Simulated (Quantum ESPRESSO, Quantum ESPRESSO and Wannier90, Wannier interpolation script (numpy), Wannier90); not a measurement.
# Strain and the Hall conductivities of Al2Au

Aim: follow the Hall conductivities of Al2Au as the cell is strained.

Calculated with Quantum ESPRESSO and Wannier90; PBE, plane waves, spinors with spin–orbit coupling; Wannier interpolation.

## Step 1: The starting structure

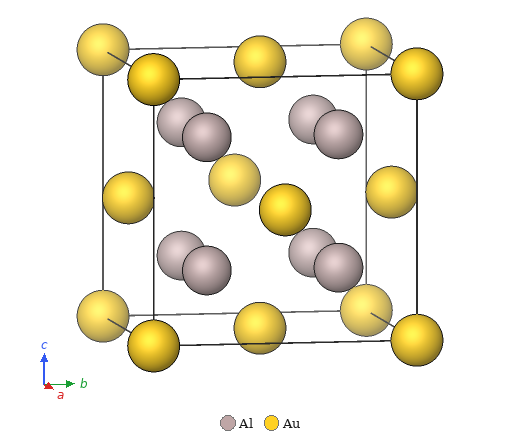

The cell as given, slightly off an axis (aluminium light grey, gold yellow). This picture shows the conventional cell, with its axes. Some periodic images of atoms are drawn too.

As a file:

```cif
data_structure
_symmetry_space_group_name_H-M 'P 1'
_symmetry_Int_Tables_number 1
_cell_length_a 4.2426
_cell_length_b 4.2426
_cell_length_c 4.2426
_cell_angle_alpha 60.000
_cell_angle_beta 60.000
_cell_angle_gamma 60.000
_cell_volume 54.00
loop_
_atom_site_label
_atom_site_type_symbol
_atom_site_fract_x
_atom_site_fract_y
_atom_site_fract_z
_atom_site_occupancy
Al1 Al 0.25000 0.25000 0.25000 1
Al2 Al 0.75000 0.75000 0.75000 1
Au3 Au 0.00000 0.00000 0.00000 1
```

The cell is taken from the Crystallography Open Database. 

## Step 2: The state with spin–orbit coupling, Quantum ESPRESSO

Without spin–orbit coupling the spin Hall conductivity of a non-magnetic crystal vanishes, so the run uses two-component states. It also sets the energy scale for the windows of the Wannier step.

scf.in

```
&control
  calculation = 'scf', prefix = 'w', outdir = './tmp', pseudo_dir = './pseudo'
/
&system
  ibrav = 0, nat = 3, ntyp = 2
  ecutwfc = 65
  occupations = 'smearing', smearing = 'fd', degauss = 0.003675
  nbnd = 45
  noncolin = .true., lspinorb = .true.
/
&electrons
  conv_thr = 1e-09, mixing_beta = 0.4, mixing_mode = 'plain', electron_maxstep = 100
/
CELL_PARAMETERS angstrom
 0.00000000 3.00000000 3.00000000
 3.00000000 0.00000000 3.00000000
 3.00000000 3.00000000 0.00000000
ATOMIC_SPECIES
 Al 1.0 Al.upf
 Au 1.0 Au.upf
ATOMIC_POSITIONS crystal
 Al 0.25000000 0.25000000 0.25000000
 Al 0.75000000 0.75000000 0.75000000
 Au 0.00000000 0.00000000 0.00000000
K_POINTS automatic
 6 6 6 0 0 0
```

Run with:

```
OMP_NUM_THREADS=1 mpirun -n 8 pw.x -nk 8 -in scf.in > scf.out
```

The program printed:

```text
Program PWSCF v.7.5 starts
     [... lines left out ...]
     number of atoms/cell      =            3
     [... lines left out ...]
     number of electrons       =        25.00
     number of Kohn-Sham states=           45
     kinetic-energy cutoff     =      65.0000  Ry
     charge density cutoff     =     260.0000  Ry
     scf convergence threshold =      1.0E-09
     [... lines left out ...]
     48 Sym. Ops., with inversion, found
     [... lines left out ...]
     number of k points=    16  Fermi-Dirac smearing, width (Ry)=  0.0037
     [... lines left out ...]
     iteration #  9     ecut=    65.00 Ry     beta= 0.40
     [... lines left out ...]
     the Fermi energy is    11.3074 ev
!    total energy              =    -304.78210606 Ry
     estimated scf accuracy    <          7.2E-10 Ry
     smearing contrib. (-TS)   =      -0.00076594 Ry
     [... lines left out ...]
     convergence has been achieved in   9 iterations
     [... lines left out ...]
   JOB DONE.
```

Elapsed: 13 s, on 8 MPI ranks of Arm Neoverse V2, shared host; 1.7 min of CPU time.

Numbers from this step:

| Quantity | Value |
| --- | --- |
| Fermi energy | 11.31 eV |

The run, held to time reversal, converged; its Fermi energy lies at 11.31 eV on this program's zero.

## Step 3: Non-self-consistent run

This interface needs every point of a uniform mesh, without symmetry, and many empty states for the outer window.

nscf.in

```
&control
  calculation = 'nscf', prefix = 'w', outdir = './tmp', pseudo_dir = './pseudo', verbosity = 'low'
/
&system
  ibrav = 0, nat = 3, ntyp = 2
  ecutwfc = 65
  occupations = 'smearing', smearing = 'fd', degauss = 0.003675
  nbnd = 78
  noncolin = .true., lspinorb = .true.
  nosym = .true., noinv = .true.
/
&electrons
  conv_thr = 1e-09, mixing_beta = 0.4, mixing_mode = 'plain', electron_maxstep = 100, diago_full_acc = .true.
/
CELL_PARAMETERS angstrom
 0.00000000 3.00000000 3.00000000
 3.00000000 0.00000000 3.00000000
 3.00000000 3.00000000 0.00000000
ATOMIC_SPECIES
 Al 1.0 Al.upf
 Au 1.0 Au.upf
ATOMIC_POSITIONS crystal
 Al 0.25000000 0.25000000 0.25000000
 Al 0.75000000 0.75000000 0.75000000
 Au 0.00000000 0.00000000 0.00000000
K_POINTS crystal
64
 0.0000000000 0.0000000000 0.0000000000 0.01562500
 0.0000000000 0.0000000000 0.2500000000 0.01562500
 0.0000000000 0.0000000000 0.5000000000 0.01562500
 ... (the rest of the uniform mesh)
```

Run with:

```
OMP_NUM_THREADS=1 mpirun -n 8 pw.x -nk 8 -in nscf.in > nscf.out
```

The program printed:

```text
     [... lines left out ...]
Program PWSCF v.7.5 starts
     [... lines left out ...]
     number of atoms/cell      =            3
     [... lines left out ...]
     number of electrons       =        25.00
     number of Kohn-Sham states=           78
     kinetic-energy cutoff     =      65.0000  Ry
     charge density cutoff     =     260.0000  Ry
     [... lines left out ...]
     No symmetry found
     [... lines left out ...]
     number of k points=    64  Fermi-Dirac smearing, width (Ry)=  0.0037
     [... lines left out ...]
     the Fermi energy is    11.6051 ev
     (compare with:    11.3074 eV, computed in scf)
     [... lines left out ...]
```

The job ended after 1.7 min (8 MPI ranks).

## Step 4: Overlaps, projections and spin matrices

Overlaps between neighbouring points give spreads and the position operator; the spin matrices serve the spin current.

pw2wan.in

```
&inputpp
  outdir = './tmp', prefix = 'w', seedname = 'w'
  write_mmn = .true., write_amn = .true., write_spn = .true., spn_formatted = .true.
/
```

Run with:

```
OMP_NUM_THREADS=1 mpirun -n 8 pw2wannier90.x -in pw2wan.in > pw2wannier90.out
```

The program printed:

```text
     [... lines left out ...]
Program PW2WANNIER v.7.5 starts
     [... lines left out ...]
```

It took 19 s on 8 MPI ranks.

## Step 5: Wannier90

Wannier90 first disentangles the subspace, then fixes the gauge.

w.win

```
num_wann = 34
num_bands = 70
exclude_bands = 1-8
dis_win_max = 38.72
dis_froz_max = 14.31
dis_num_iter = 200
dis_conv_tol = 1e-7
dis_mix_ratio = 0.8
num_iter = 200
conv_tol = 1e-6
conv_window = 4
num_print_cycles = 50
guiding_centres = true
spinors = true
spn_formatted = true
write_u_matrices = true
begin projections
f=0.250000,0.250000,0.250000:s;p
f=0.750000,0.750000,0.750000:s;p
f=0.000000,0.000000,0.000000:s;p;d
end projections
begin unit_cell_cart
ang
 0.00000000 3.00000000 3.00000000
 3.00000000 0.00000000 3.00000000
 3.00000000 3.00000000 0.00000000
end unit_cell_cart
begin atoms_frac
Al 0.25000000 0.25000000 0.25000000
Al 0.75000000 0.75000000 0.75000000
Au 0.00000000 0.00000000 0.00000000
end atoms_frac
mp_grid = 4 4 4
begin kpoints
 0.0000000000 0.0000000000 0.0000000000
 0.0000000000 0.0000000000 0.2500000000
 0.0000000000 0.0000000000 0.5000000000
 ... (the rest of the uniform mesh)
end kpoints
```

Run with:

```
OMP_NUM_THREADS=1 mpirun -n 8 wannier90.x w > wannier90.out
```

The program printed:

```text
[excerpt: banners, tables of k-points and intermediate centres left out]
                                    SYSTEM
                                    ------
                              Lattice Vectors (Ang)
                    a_1     0.000000   3.000000   3.000000
                    a_2     3.000000   0.000000   3.000000
                    a_3     3.000000   3.000000   0.000000
                   Unit Cell Volume:      54.00000  (Ang^3)
                        Reciprocal-Space Vectors (Ang^-1)
                    b_1    -1.047198   1.047198   1.047198
[...]
 All done: wannier90 exiting
```

This step gave:

```yaml
gauge_invariant_spread: 32.49 Å²
diagonal_spread: 0.02885 Å²
off_diagonal_spread: 26.11 Å²
total_spread: 58.62 Å²
```

Interpolated by postw90 (geninterp) along a path through the zone, the model misses the run's bands near the Fermi energy by 61 meV r.m.s. (186 meV at most).

## Step 6: Interpolation on dense meshes

Now the model is summed over the zone. Several meshes show the convergence; the finer ones use the symmetry of the state to skip equivalent points.

A script takes Wannier90's subspace and gauge as they are, with no iterations of its own, and reads the exact spin matrices. Pairs of states closer than 0.02 eV are damped in the spin and orbital sums (the key broadening serves the optics alone). Meshes are rounded to multiples of the Wannier mesh, and the results are averaged over the point group, which imposes its zeros and equalities. The key l_leaves_out drops the listed p shells from the orbital operator. 

berry.in

```
seed = w
model = wannier90
reduce_mesh = true
fermi_energy = 11.30742
temperature = 300
threads = 8
electrons = 17
meshes = 28 28 28  60 60 60  92 92 92
outer_window = 0.53 38.72
frozen_window = 0.53 14.31
l_leaves_out = 6  # p shells of the metals
broadening = 0.05
```

Run with:

```
python berry.py berry.in
```

The program printed:

```text
Wannier interpolation of Berry-phase quantities

 bands 70, functions 34, k-points 64 (4 4 4), neighbours 8
 states in the outer window: 64 to 68; frozen: 16 to 22
 subspace: Omega_I = 32.4850 A^2 [...]; least singular value of the projections 1.99e-01; [...]; share on the trial orbitals 0.8664
 total spread 58.6206 A^2
   n      centre (A)                     spread (A^2)
   1    1.5000    1.5000    1.5000     1.7753
   2    1.5000    1.5000    1.5000     1.7753
   3    1.5000    1.5000    1.5000     2.0045
   4    1.5000    1.5000    1.5000     2.0045
   5    1.5000    1.5000    1.5000     2.0045
   6    1.5000    1.5000    1.5000     2.0045
[...]
sums are averaged over 96 operations of the point group (48 with time reversal)
 Fermi level of the model for 17 electrons at 300 K: 11.2200 eV (-87 meV from the typed one)
 model ready after 3 s

 anomalous Hall conductivity at the Fermi level (S/cm)
   mesh            T = 0: yz          zx          xy    |  T: yz          zx          xy       seconds   points summed
   28   28   28          0.0         0.0         0.0  |         0.0         0.0         0.0       7.9     21952
   60   60   60          0.0         0.0         0.0  |         0.0         0.0         0.0       3.0      7680
   92   92   92          0.0         0.0         0.0  |         0.0         0.0         0.0       7.9     23296
 mesh 28 28 28: spin Hall z:xy x:yz y:zx     528.2     528.2     528.2; orbital     -80.6     -80.6     -80.6; Nernst   0.000   0.000   0.000
 mesh 60 60 60: spin Hall z:xy x:yz y:zx     527.8     527.8     527.8; orbital     -81.4     -81.4     -81.4; Nernst   0.000   0.000   0.000
 mesh 92 92 92: spin Hall z:xy x:yz y:zx     526.2     526.2     526.2; orbital     -80.4     -80.4     -80.4; Nernst   0.000   0.000   0.000
 largest part removed by the averaging on the shifted mesh 28 28 28 (noise of model and mesh): ahc 0, shc 2, ohc 4

 at the Fermi level, T = 300 K: states below 17.000, density of states 0.870 /eV a cell
[...]
plasma energies xx yy zz (eV):    7.138    7.138    7.138
[...]
spin Hall conductivity ((hbar/e) S/cm); rows current, columns field
   x         0.0        0.0        0.0
             0.0        0.0      526.2
             0.0     -526.2        0.0
   y         0.0        0.0     -526.2
             0.0        0.0        0.0
           526.2        0.0        0.0
   z         0.0      526.2        0.0
          -526.2        0.0        0.0
             0.0        0.0        0.0
 orbital (atom-centred) Hall conductivity ((hbar/e) S/cm); rows current, columns field
   x         0.0        0.0        0.0
             0.0        0.0      -80.4
             0.0       80.4        0.0
   y         0.0        0.0       80.4
             0.0        0.0        0.0
           -80.4        0.0        0.0
   z         0.0      -80.4        0.0
            80.4        0.0        0.0
             0.0        0.0        0.0
[...]
done after 22 s
```

Elapsed: 22 s, on 8 threads; peak memory 0.39 GiB; 2.7 min of CPU time.

The model misses the run's bands near the Fermi energy by more than 50 meV r.m.s. or 400 meV, so its sums are not taken as properties.

Numbers from this step:

| Property | Result |
| --- | --- |
| least singular value of the projections | 0.1993 |
| miss along the path near the Fermi energy, r.m.s. | 0.0607 eV |
| miss along the path near the Fermi energy, largest | 0.1864 eV |

## Step 7: The state with spin–orbit coupling, Quantum ESPRESSO

The cell is changed (axial strain -0.030, counted from the unstrained cell), and the chain is run anew.

The cell differs from the one that the last finished run ended in (a 4.243 → 4.213 Å, b 4.243 → 4.213 Å, c 4.243 → 4.308 Å, α 60.0 → 59.3°, β 60.0 → 59.3°, γ 60.0 → 61.5°).

Changes to scf.in since step 2:

```diff
@@ -14,5 +14,5 @@
 CELL_PARAMETERS angstrom
- 0.00000000 3.00000000 3.00000000
- 3.00000000 0.00000000 3.00000000
- 3.00000000 3.00000000 0.00000000
+ 0.00000000 3.04603850 2.91000000
+ 3.04603850 0.00000000 2.91000000
+ 3.04603850 3.04603850 0.00000000
 ATOMIC_SPECIES
```

Run with:

```
OMP_NUM_THREADS=1 mpirun -n 8 pw.x -nk 8 -in scf.in > scf.out
```

The program printed:

```text
     [... lines left out ...]
Program PWSCF v.7.5 starts
     [... lines left out ...]
     number of atoms/cell      =            3
     [... lines left out ...]
     number of electrons       =        25.00
     number of Kohn-Sham states=           45
     kinetic-energy cutoff     =      65.0000  Ry
     charge density cutoff     =     260.0000  Ry
     scf convergence threshold =      1.0E-09
     [... lines left out ...]
     16 Sym. Ops., with inversion, found
     [... lines left out ...]
     number of k points=    30  Fermi-Dirac smearing, width (Ry)=  0.0037
     [... lines left out ...]
     iteration #  9     ecut=    65.00 Ry     beta= 0.40
     [... lines left out ...]
     the Fermi energy is    11.3081 ev
!    total energy              =    -304.78107369 Ry
     estimated scf accuracy    <          9.6E-10 Ry
     smearing contrib. (-TS)   =      -0.00066695 Ry
     [... lines left out ...]
     convergence has been achieved in   9 iterations
     [... lines left out ...]
```

It took 26 s on 8 MPI ranks; 3.5 min of CPU time.

Numbers from this step:

```
Fermi energy : 11.31 eV
```

The run, held to time reversal, converged; its Fermi energy lies at 11.31 eV on this program's zero.

## Step 8: Subspace and localisation

Wannier90 is run for this member, with up to 200 localisation steps.

Changes to w.win since step 5:

```diff
@@ -3,3 +3,3 @@
 exclude_bands = 1-8
-dis_win_max = 38.72
+dis_win_max = 38.85
 dis_froz_max = 14.31
@@ -23,5 +23,5 @@
 ang
- 0.00000000 3.00000000 3.00000000
- 3.00000000 0.00000000 3.00000000
- 3.00000000 3.00000000 0.00000000
+ 0.00000000 3.04603850 2.91000000
+ 3.04603850 0.00000000 2.91000000
+ 3.04603850 3.04603850 0.00000000
 end unit_cell_cart
```

Run with:

```
OMP_NUM_THREADS=1 mpirun -n 8 wannier90.x w > wannier90.out
```

The program printed:

```text
[excerpt: banners, tables of k-points and intermediate centres left out]
                                    SYSTEM
                                    ------
                              Lattice Vectors (Ang)
                    a_1     0.000000   3.046038   2.910000
                    a_2     3.046038   0.000000   2.910000
                    a_3     3.046038   3.046038   0.000000
                   Unit Cell Volume:      54.00000  (Ang^3)
                        Reciprocal-Space Vectors (Ang^-1)
                    b_1    -1.031370   1.031370   1.079585
[...]
 All done: wannier90 exiting
```

Numbers from this step:

```yaml
gauge_invariant_spread: 32.46 Å²
diagonal_spread: 0.02878 Å²
off_diagonal_spread: 26.09 Å²
total_spread: 58.58 Å²
```

Interpolated by postw90 (geninterp) along a path through the zone, the model misses the run's bands near the Fermi energy by 46 meV r.m.s. (123 meV at most).

[end of part 1 of 2]

[Logs and program files are shortened in this print: banners, set-up blocks, solver, clock and traceback lines can be left out without a mark of their own.]

[Logs are printed without paths, hosts, clocks, repeated set-up lines and the standing remarks that a program may print on its own settings, such as how far it seeks lower states.]

[Hosts, paths, dates, database ids (printed as entryN), source tags and the programs' standing remarks are cut or masked in the printed files.]

[Where a cell is said to come from a database of computed structures, the database is the Materials Project.]

[Lattice constants of own cells that a recipe calls measured were typed without a cited source.]
